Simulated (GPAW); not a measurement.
# Electron bands of Li₃BrO

Li₃BrO, cubic, space group Pm3̄m (No. 221), a = 3.949 Å. The plot shows bands taken from an LDA calculation by GPAW (a plane-wave cutoff of 600 eV). Dots are the computed points. Zero is the top of the valence band.

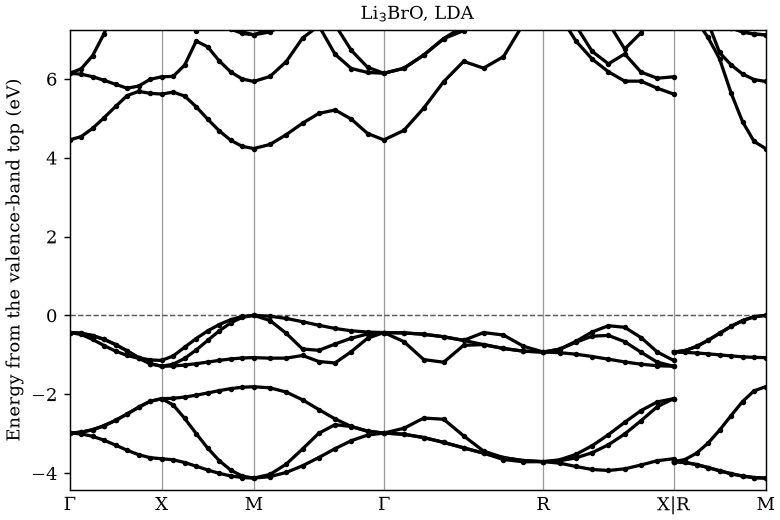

Both band edges lie at M on this path. The gap is 4.23 eV and direct on this path, to within 0.01 eV. The uppermost set of filled bands, three in number, spans 1.3 eV on these lines. A gap of 0.5 eV parts them from the next set. Gaps from LDA tend to fall short of measured ones, often by a third or more. The run leaves out spin–orbit coupling, which splits some of these bands by up to a few tenths of an eV. The structure is taken as given: this run doesn't tell whether it is the form that the compound takes at room conditions.

| point | highest filled (eV) | lowest empty (eV) | difference (eV) |
| --- | --- | --- | --- |
| Γ | −0.44 | 4.45 | 4.89 |
| X | −1.14 | 5.61 | 6.76 |
| M | 0.00 | 4.23 | 4.23 |
| R | −0.93 | 8.05 | 8.98 |

Some of these levels lie outside the frame of the plot.

Wall times in the study that this comes from, which may hold more runs than are used here (GPAW, LDA, Li3BrO, 5 atoms, cutoff 600 eV), all on 4 MPI ranks of Arm Neoverse V2, shared host:

| run | k-mesh | wall time |
| --- | --- | --- |
| SCF | 6×6×6 | 5.3 s |
| bands | – | 9.2 s |

Each time is that of one step. Some steps read the files of earlier runs, which need not all be listed here.
